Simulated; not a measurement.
**Geometry relaxation, with input and output: Si$_{16}$C$_{15}$ (charge −1) (part 1 of 2)**

System: Si$_{16}$C$_{15}$ (defect cell, 31 atoms in the cell, total charge −1).
Method: DFT, PBE, plane waves, PAW, spin-polarised.

The structure derives from a Materials Project entry. It belongs to a series of runs on one base structure; here: C vacancy (site b), charge -1, atoms relaxed at the host's cell, started again with a moment of 3 μB.

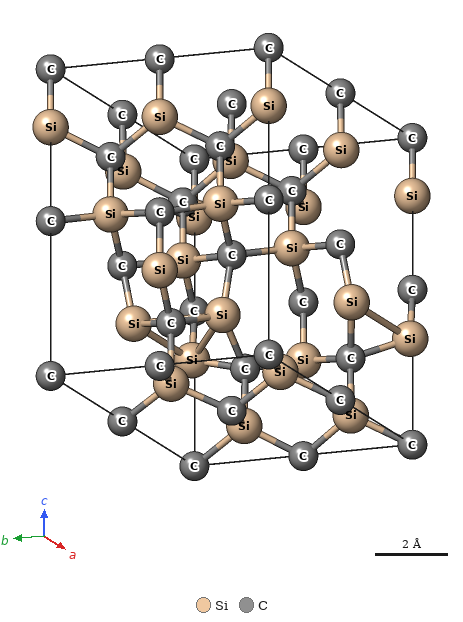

Fig. 1: The starting structure (ball-and-stick view of the cell of the calculation, seen at an oblique angle). Near neighbours in the crystal (not all of them lie inside the picture): Si has 3 C at 1.86 to 1.90 Å; Si has 4 C at 1.85 to 1.97 Å; Si has 3 C at 1.86 to 1.88 Å and 2 Si at 2.52 Å; C has 4 Si at 1.85 to 1.97 Å.

Input file
```yaml
crystal:
  lattice:
    - [3.0941201761, -5.3591733614, 0.0]
    - [-6.1882403623, 5.8e-09, 0.0]
    - [0.0, 0.0, -10.1293391959]
  atoms:
    - { symbol: Si, position: [0.3393714999, 0.170725124, 0.0545093041], spin: 0.75 }
    - { symbol: Si, position: [0.8326543193, 0.1730545188, 0.0575565865] }
    - { symbol: Si, position: [0.3329678049, 0.6675153473, 0.0488915949] }
    - { symbol: Si, position: [0.8326623458, 0.6616732071, 0.057567386] }
    - { symbol: Si, position: [0.1676491057, 0.3327098604, 0.5638818094] }
    - { symbol: Si, position: [0.664894099, 0.3334608301, 0.5647864966] }
    - { symbol: Si, position: [0.1676765938, 0.8369914475, 0.5638800658] }
    - { symbol: Si, position: [0.6677335591, 0.834879952, 0.5605975967] }
    - { symbol: Si, position: [0.5302746549, -0.030380015, 0.3235483887], spin: 0.75 }
    - { symbol: Si, position: [0.9371531887, -0.0304115698, 0.3242513436], spin: 0.75 }
    - { symbol: Si, position: [0.530101914, 0.5623799789, 0.3234484694], spin: 0.75 }
    - { symbol: Si, position: [1.0022181663, 0.5021494274, 0.3100789786] }
    - { symbol: Si, position: [0.0045379252, 0.5032883436, 0.8109210024] }
    - { symbol: Si, position: [0.4977325874, 0.5037689783, 0.8120986415] }
    - { symbol: Si, position: [-0.0002964418, 1.0008826895, 0.8103761999] }
    - { symbol: Si, position: [0.4977512922, 0.9960166892, 0.8120957447] }
    - { symbol: C, position: [0.8393803235, 0.1788387035, 0.2465445456] }
    - { symbol: C, position: [0.3238992485, 0.6629766329, 0.2435107441] }
    - { symbol: C, position: [0.8394215671, 0.6626612133, 0.2465276753] }
    - { symbol: C, position: [0.165480408, 0.3327131963, 0.7506262707] }
    - { symbol: C, position: [0.6661975841, 0.3341283437, 0.751824508] }
    - { symbol: C, position: [0.1655104437, 0.8348331498, 0.7506136242] }
    - { symbol: C, position: [0.6683227925, 0.835179398, 0.7505552963] }
    - { symbol: C, position: [0.0017446931, 0.0018793824, 0.5051334256] }
    - { symbol: C, position: [0.4994432769, 0.0017245964, 0.5057255187] }
    - { symbol: C, position: [0.0010349527, 0.5015508084, 0.4988286219] }
    - { symbol: C, position: [0.4994117917, 0.4997188728, 0.5056926638] }
    - { symbol: C, position: [0.5020801667, 0.501367893, 0.9988088234] }
    - { symbol: C, position: [0.9997292529, 0.5009034769, 0.9971067131] }
    - { symbol: C, position: [0.5020944973, 1.0027734611, 0.998816647] }
    - { symbol: C, position: [1.0004255144, 1.0012638462, 0.9996244766] }
  host:
    lattice:
      - [3.0941201812, -2.9e-09, 0.0]
      - [-1.5470600881, 2.6795866807, 0.0]
      - [0.0, 0.0, 10.1293391959]
    atoms:
      - { symbol: Si, position: [0.6666666667, 0.3333333333, 0.9378441878] }
      - { symbol: Si, position: [0.3333333333, 0.6666666667, 0.4378441878] }
      - { symbol: Si, position: [0.0, 0.0, 0.6878995565] }
      - { symbol: Si, position: [0.0, 0.0, 0.1878995565] }
      - { symbol: C, position: [0.6666666667, 0.3333333333, 0.7498074458] }
      - { symbol: C, position: [0.3333333333, 0.6666666667, 0.2498074458] }
      - { symbol: C, position: [0.0, 0.0, 0.5004478099] }
      - { symbol: C, position: [0.0, 0.0, 0.0004478099] }
total_charge: -1
basis:
  ecutwfc: 420
  xc_grid: 2
kpoints:
  mp_grid: { grid: [1, 1, 1], shift: [0.0, 0.0, 0.0] }
hamiltonian:
  xc: pbe
scf:
  occupations: { method: gaussian, width: 0.01 }
output:
  forces: true
  stress: false
  eigenvalues: true
  populations: true
  charged_corrections:
    defect_position: [0.33333333, 0.16666667, 0.25019255]
    epsilon: [[10.3446, 0.0, 0.0], [0.0, 10.3446, 0.0], [0.0, 0.0, 11.026]]
magnetization:
  spin_polarized: true
relax:
  adjacent_minimum: "off"
  f_tol: 0.025
  max_steps: 45
```

Machine: 4 threads of Arm Neoverse V2, 24 GiB of memory available, shared host.

Launch command:
```bash
dft run input.yaml --threads 4 --pin off --max-ram 8192MiB --backend cpu --events-out ev --progress --plain --runs-dir out
```

The program's output
```
Engine: dft, aarch64-unknown-linux-gnu
Pseudopotentials: kind: paw
Pseudopotential: Si, paw, valence charge 4, recommended cutoff 420 eV (normal), Si.paw
Pseudopotential: C, paw, valence charge 4, recommended cutoff 420 eV (normal), C.paw
Functional definition: PBE
  parameter kappa = 0.804
  parameter beta = 0.06672455060314922
  exchange = pbe_x(kappa = kappa, mu = beta*pi^2/3)
  correlation = pbe_c(beta = beta)
Crystal: 31 atoms, lattice volume = 335.928 Å³
Basis set: ecut = 420 eV, 6603 PW (Γ), exchange–correlation on 90×90×144 points (8 copies of the dense FFT grid, shifted against one another)
Bands: 95, of which v1, the nominal top of the filled ones, is band 63 counted from 1 (62 counted from 0)
Symmetry: 1 space group operations
Space group: P1 (ITA 1), of the structure as read, at distance tolerance 7.0e-5 Å
Magnetic group: BNS 1.1 (UNI 1), of the structure as read, at distance tolerance 7.0e-5 Å
k-points: 1
Non-local potential: Si, projectors of the file, l = 0: 2, l = 1: 2, l = 2: 2
Non-local potential: C, projectors of the file, l = 0: 2, l = 1: 2, l = 2: 1
PAW form: soft (Blöchl's): semilocal exchange-correlation on the pseudo side does not see the compensation charge
PAW one-centre angular grid: Si, 110 points (default); XC on 64 Gauss nodes
PAW one-centre angular grid: C, 110 points (default); XC on 64 Gauss nodes
Initial density: superposition of atomic densities (chi_scale 0.1, normalization cell)
Starting moments: Σ|m| = 3 μB on 4 of 31 sites
Initial wavefunctions: pseudopotential atomic-orbital guess
Functional: x = pbe(κ = 0.804, μ = 0.2195149727645171), c = pbe(β = 0.06672455060314922)
SCF iter   1: F=—  HF=-13943.154842 eV  |F-HF|=—  |Δ(HF+E_count)|=         —  Δρ=7.77e-2 (↑7.74e-2 ↓7.77e-2)  dr2=1.00e2  dr2_m=2.24e-1  M=1.000 μB ∫|m|=1.260 μB  β_m=0.30  ethr=3.10e-3  ⟨swp⟩=6.0  Hψ=860  notcnv=0  defer=17
preconditioner: auto → Resta (q_TF=auto, 2.314 Å⁻¹)  ε∞=4.5  [insulator: Δε(μ)=0.100 eV  Ē_g=12.146 eV  σ=0.010 eV  W_gap=1.00  n_scr=66 (ndim 8)  ℏωp=22.7 eV  f_vac=0.000  D(μ)=0.00/eV (n_scr^D=0)  ε∞_Penn≈4.5]
spin=Collinear: Resta preconditioning applied to the charge; magnetization (m = ρ↑ − ρ↓) channel mixes plain (no charge-response kernel on spin).
SCF iter   2: F=—  HF=-13921.831952 eV  |F-HF|=—  |Δ(HF+E_count)|=    2.13e1  Δρ=4.38e-2 (↑4.35e-2 ↓4.38e-2)  dr2=3.13e1  dr2_m=1.16e-1  M=1.000 μB ∫|m|=1.231 μB  β_m=0.30  ethr=3.10e-3  ⟨swp⟩=3.0  Hψ=355  notcnv=0  defer=56
SCF iter   3: F=—  HF=-13913.082349 eV  |F-HF|=—  |Δ(HF+E_count)|=    8.75e0  Δρ=1.65e-2 (↑1.54e-2 ↓1.65e-2)  dr2=1.89e0  dr2_m=5.87e-2  M=1.000 μB ∫|m|=1.211 μB  β_m=0.30  ethr=3.10e-3  ⟨swp⟩=3.0  Hψ=362  notcnv=0  defer=56
SCF iter   4: F=—  HF=-13912.898961 eV  |F-HF|=—  |Δ(HF+E_count)|=   1.83e-1  Δρ=5.07e-3 (↑4.45e-3 ↓5.07e-3)  dr2=1.20e-1  dr2_m=3.21e-2  M=1.000 μB ∫|m|=1.185 μB  β_m=0.30  ethr=1.51e-3  ⟨swp⟩=2.0  Hψ=229  notcnv=0  defer=56
SCF iter   5: F=—  HF=-13912.963690 eV  |F-HF|=—  |Δ(HF+E_count)|=   6.47e-2  Δρ=2.82e-3 (↑2.82e-3 ↓2.73e-3)  dr2=1.66e-2  dr2_m=1.82e-2  M=1.000 μB ∫|m|=1.165 μB  β_m=0.30  ethr=9.61e-5  ⟨swp⟩=3.0  Hψ=268  notcnv=0  defer=56
SCF iter   6: F=—  HF=-13912.992080 eV  |F-HF|=—  |Δ(HF+E_count)|=   2.84e-2  Δρ=1.93e-3 (↑1.79e-3 ↓1.93e-3)  dr2=2.42e-3  dr2_m=1.03e-2  M=1.000 μB ∫|m|=1.153 μB  β_m=0.30  ethr=1.33e-5  ⟨swp⟩=3.0  Hψ=276  notcnv=0  defer=56
SCF iter   7: F=—  HF=-13913.004551 eV  |F-HF|=—  |Δ(HF+E_count)|=   1.25e-2  Δρ=1.42e-3 (↑1.40e-3 ↓1.42e-3)  dr2=6.75e-4  dr2_m=5.91e-3  M=1.000 μB ∫|m|=1.145 μB  β_m=0.30  ethr=1.93e-6  ⟨swp⟩=2.0  Hψ=294  notcnv=0  defer=56
Mixer restart at iter 7: flushing history
spin-set hold released at iteration 7 (site moments contracting): the magnetisation degrees of freedom join the quasi-Newton model from the next iteration; the mixer history was flushed
SCF iter   8: F=—  HF=-13913.011782 eV  |F-HF|=—  |Δ(HF+E_count)|=   7.23e-3  Δρ=1.07e-3 (↑1.07e-3 ↓1.07e-3)  dr2=3.48e-4  dr2_m=3.40e-3  M=1.000 μB ∫|m|=1.140 μB  β_m=0.65  ethr=5.40e-7  ⟨swp⟩=2.0  Hψ=291  notcnv=0  defer=56
SCF iter   9: F=—  HF=-13913.021974 eV  |F-HF|=—  |Δ(HF+E_count)|=   1.02e-2  Δρ=1.07e-4 (↑1.06e-4 ↓1.07e-4)  dr2=1.76e-5  dr2_m=3.22e-5  M=1.000 μB ∫|m|=1.136 μB  β_m=0.78  ethr=2.78e-7  ⟨swp⟩=3.0  Hψ=372  notcnv=0  defer=56
SCF iter  10: F=—  HF=-13913.022035 eV  |F-HF|=—  |Δ(HF+E_count)|=   6.10e-5  Δρ=3.71e-5 (↑3.28e-5 ↓3.71e-5)  dr2=5.40e-6  dr2_m=3.19e-6  M=1.000 μB ∫|m|=1.136 μB  β_m=0.88  ethr=1.25e-8  ⟨swp⟩=13.5  Hψ=1211  notcnv=0
SCF iter  11: F=—  HF=-13913.022041 eV  |F-HF|=—  |Δ(HF+E_count)|=   5.84e-6  Δρ=8.19e-6 (↑8.19e-6 ↓5.38e-6)  dr2=6.52e-7  dr2_m=7.08e-8  M=1.000 μB ∫|m|=1.136 μB  β_m=0.85  ethr=4.32e-9  ⟨swp⟩=5.0  Hψ=654  notcnv=0
SCF iter  12: F=-13913.022041 eV  HF=-13913.022041 eV  |F-HF|=1.11e-8  |Δ(HF+E_count)|=   1.46e-7  Δρ=2.57e-6 (↑2.11e-6 ↓2.57e-6)  dr2=4.15e-8  dr2_m=1.00e-8  M=1.000 μB ∫|m|=1.136 μB  ethr=5.22e-10  ⟨swp⟩=3.0  Hψ=357  notcnv=0
SCF 1 converged in 12 iterations: F = -13913.022041 eV  dr2 = 4.15e-8
  greatest PAW one-centre occupation: 0.647 electrons in one spin orbital (limit 2), on the C atom at site 17 (counted from 0), in its partial waves of l = 0
relax step   1: F+E_penalty+E_count = -13913.02204077 eV  Δ(F+E_penalty+E_count) = +0.000e0 eV  max|allowed force component| = 8.539e-3 eV/Å  Δτ_max = 0.0000 Å  (12 SCF iters, dr2 threshold 1.56e-5 eV, accepted)
Initial density: handed on by an earlier stage of this run
Starting moments: Σ|m| = 3 μB on 4 of 31 sites; this step starts from the density that it was given
Initial wavefunctions: those handed on with the density
iter 1 solved again at ethr=3.23e-11 eV; its pass at ethr=3.10e-3 eV (dr2=4.04e-8 eV) is discarded
SCF iter   1: F=—  HF=-13913.022041 eV  |F-HF|=—  |Δ(HF+E_count)|=         —  Δρ=2.58e-6 (↑2.13e-6 ↓2.58e-6)  dr2=4.13e-8  dr2_m=1.03e-8  M=1.000 μB ∫|m|=1.136 μB  β_m=0.30  ethr=3.23e-11  ⟨swp⟩=1.0  Hψ=456  notcnv=0
preconditioner: auto → Resta (q_TF=auto, 2.314 Å⁻¹)  ε∞=5.3  [insulator: Δε(μ)=0.484 eV  Ē_g=10.971 eV  σ=0.010 eV  W_gap=1.00  n_scr=66 (ndim 8)  ℏωp=22.7 eV  f_vac=0.000  D(μ)=0.00/eV (n_scr^D=0)  ε∞_Penn≈5.3]
spin=Collinear: Resta preconditioning applied to the charge; magnetization (m = ρ↑ − ρ↓) channel mixes plain (no charge-response kernel on spin).
iter 2 did not close the SCF: its close was put off for a magnetic moment that had not settled (scf_convergence_deferred on its scf_iter line)
SCF iter   2: F=-13913.022041 eV  HF=-13913.022041 eV  |F-HF|=1.89e-8  |Δ(HF+E_count)|=   1.35e-8  Δρ=1.83e-6 (↑1.57e-6 ↓1.83e-6)  dr2=1.32e-8  dr2_m=6.61e-9  M=1.000 μB ∫|m|=1.136 μB  β_m=0.55  ethr=3.23e-11  ⟨swp⟩=3.0  Hψ=414  notcnv=0
iter 3 did not close the SCF: its close was put off for a magnetic moment that had not settled (scf_convergence_deferred on its scf_iter line)
SCF iter   3: F=-13913.022041 eV  HF=-13913.022041 eV  |F-HF|=4.60e-9  |Δ(HF+E_count)|=   2.77e-8  Δρ=6.97e-7 (↑6.84e-7 ↓6.97e-7)  dr2=1.27e-9  dr2_m=1.23e-9  M=1.000 μB ∫|m|=1.136 μB  β_m=0.78  ethr=1.06e-11  ⟨swp⟩=1.5  Hψ=502  notcnv=0
SCF iter   4: F=-13913.022041 eV  HF=-13913.022041 eV  |F-HF|=3.64e-11  |Δ(HF+E_count)|=   6.94e-9  Δρ=9.32e-8 (↑9.18e-8 ↓9.32e-8)  dr2=4.06e-11  dr2_m=2.21e-11  M=1.000 μB ∫|m|=1.136 μB  ethr=1.02e-12  ⟨swp⟩=1.0  Hψ=538  notcnv=0
SCF 2 converged in 4 iterations: F = -13913.022041 eV  dr2 = 4.06e-11
relax step   2: F+E_penalty+E_count = -13913.02204081 eV  Δ(F+E_penalty+E_count) = -3.805e-8 eV  max|allowed force component| = 8.501e-3 eV/Å  Δτ_max = 0.0000 Å  (4 SCF iters, accepted)
```

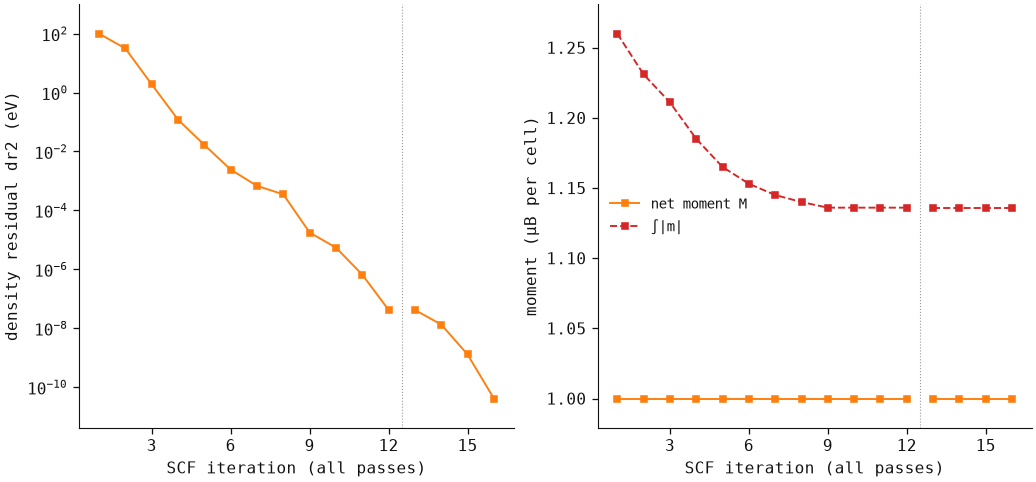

Fig. 2: Convergence of the self-consistent field: density residual dr2 and magnetic moment against the SCF iteration. The dotted lines part the SCF passes of the relaxation: geometry steps, rejected trials and re-solves on a re-selected basis. The passes take 12 and 4 iterations. The net moment stays at 1.0 μB per cell.

```
SCF converged after 4 iterations
Magnetization: 1.0000 μB (63.0000 up, 62.0000 down)
Absolute magnetization: 1.1396 μB (∫|ρ↑−ρ↓|, with the PAW one-centre terms)
Spin contamination: 0.0030 ħ² per cell (⟨S²⟩ above its minimum at these occupations)
Per-site moments (μB) at R_I (Å): [(0.009641425507780677, 0.7671255474581746), (0.01252482736131849, 0.7675559236141454), (0.021839597035857732, 0.7677962426169228), (0.012529112313603317, 0.7675450059814575), (0.00018653393765335783, 0.7714502932329524), (0.0001754383662430874, 0.773764100124745), (0.00018587055381572625, 0.7714258112808898), (0.0004401841387783063, 0.7738989148440137), (0.00421838940448683, 0.7679242129772371), (0.01173320909693552, 0.7655611525577392), (0.004238794292826835, 0.7679343470378308), (0.0006269519392823776, 0.7624445367518214), (0.008816690946670069, 0.7750633613356743), (0.009120771655716729, 0.7765540411890796), (0.012906854883529552, 0.7740381350448989), (0.009120051561548227, 0.7765459053305896), (-0.0005209915668620678, 0.7624445367518214), (0.017529521725140437, 0.7635881185251424), (-0.0005221065656376077, 0.7624638382877221), (0.0005981000943310714, 0.7748836441929251), (0.027343487380281434, 0.7815160406671086), (0.0006175534214647457, 0.7749548924401074), (-0.001904543675063886, 0.7740381350448989), (0.006075957532148649, 0.7691593237114945), (0.0024004700015111207, 0.7726332646682798), (-0.0007030848463391222, 0.7886668663198825), (0.002420111619011428, 0.7726701382772275), (0.000752333386392007, 0.7671255474581746), (-0.006109570195640432, 0.7675450059814575), (0.0007236176262307856, 0.767182842543947), (0.035152884575106604, 0.7836025113665713)]
Free energy (F): -13913.022041 eV
Harris-Foulkes:  -13913.022041 eV  (|F-HF|=3.64e-11)
Internal energy: -13913.022041 eV  (E = F + TS)
E sigma→0 (E₀):  -13913.022041 eV
Fermi energy:    11.281113 eV
--- Per-component energies (eV) ---
  E_band       = 432.194059
  E_kinetic    = 2134.960972
  E_local      = -1927.204899  (includes V_loc(G=0)·N_el)
  E_nonlocal   = 793.720432
  E_hartree    = 638.417025
  E_xc         = -1646.404886
  E_vxc        = -1699.154877  (∫ρ·V_xc dr)
  E_paw        = -9699.131858  (= ΣΔE_a)
  E_vpaw       = -146.961854  (= ΣTr[D̂ρ^β])
  E_aug_tail   = 0.000201  (compensation charges beyond the density's cutoff)
  E_ewald      = -4207.379029
  E_smearing   = -0.000000  (= −TS)
  E_closure    = -0.000000  (closes the sum)
  E_deformation_potential = -17.447275  (in the stress; not in F)
  Σ components = -13913.022041   (vs F -13913.022041, Δ=0.00e0)
```

The PBE relaxation behind this (31 atoms in its input) needed 4 s (wall time) on 4 threads of Arm Neoverse V2. The machine was shared, and the program was a development build.
